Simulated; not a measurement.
# How the lattice of RbBr takes up heat

RbBr (space group Fm3̄m, No. 225), with a = 7.017 Å. The phonons behind the curve were computed with PBE by linear response on a 4 × 4 × 4 mesh of wavevectors (a plane-wave cutoff of 420 eV and 8 × 8 × 8 k-points), at the computed lattice constants.

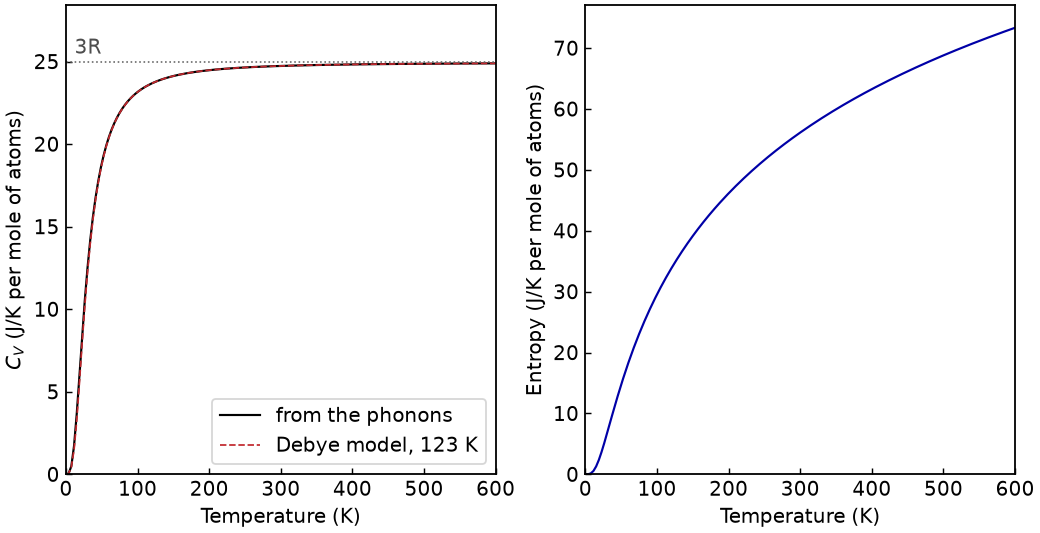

At 300 K the heat capacity is 24.7 J/K per mole of atoms, 99 % of the classical 3R = 24.9. It passes half of the classical value at 30 K. The highest phonon frequency is 116 cm⁻¹, which corresponds to 166 K: far below that temperature the stiffest modes are hardly excited. The dashed line is a Debye model with 123 K, taken from the second moment of the spectrum. It departs most near 19 K, where it is 0.4 J/K lower than the sum over the computed modes. The vibrational entropy at 300 K is 56.1 J/K per mole of atoms. The calculation is harmonic and at constant volume, so a measured heat capacity at constant pressure lies somewhat higher at high temperature.

Measured cost: 3.4 min on 2 threads of Arm Neoverse V1, shared host (DFPT phonons, PBE, RbBr, 2 atoms, k-mesh 8×8×8, cutoff 420 eV, q-mesh 4×4×4).
